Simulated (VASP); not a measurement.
# Density of states of LaRuSi₃

LaRuSi₃ (space group I4mm, No. 107), a = 4.253 Å and c = 10.018 Å. An r²SCAN calculation by VASP (9 × 9 × 9 k-points). Zero is the Fermi level.

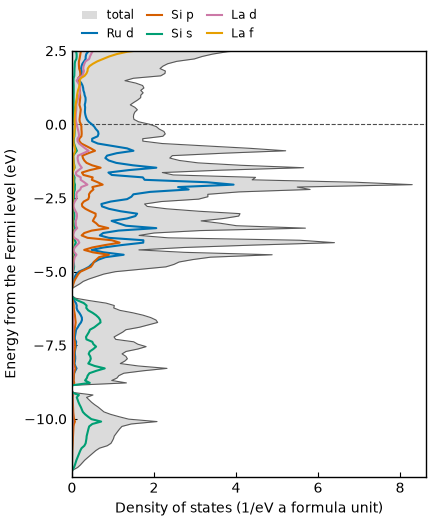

The density of states at the Fermi level is 1.9 per eV and formula unit. By $\gamma = \pi^2 k_B^2 N(E_F)/3$ this means an electronic heat capacity of 4.5 mJ/(mol K²) times the temperature, before electron–phonon coupling raises it. From about −5.5 eV up to zero the filled states follow one another without a break and hold 17 electrons a formula unit; taken together they are mainly Ru d (about 35 %). Below them, between −8.8 and −5.9 eV, lie states for 4 electrons: mainly Si s (about 35 %). The next group, from −11.7 to −9.1 eV, holds 2 electrons. The run's other 14 electrons a formula unit lie deeper. The curves by orbital and the shares of the total count only what lies inside spheres round the atoms; the rest lies between them. The run leaves out spin–orbit coupling, which splits some of these states by up to a few tenths of an eV. r²SCAN puts the empty La 4f states 2 to 3 eV too low.

Run time: 97 s on 4 MPI ranks of Intel Xeon Platinum 8488C (Sapphire Rapids), shared host (VASP, SCF and DOS, r2SCAN, LaSi3Ru, 5 atoms, k-mesh 9×9×9, cutoff 400 eV).
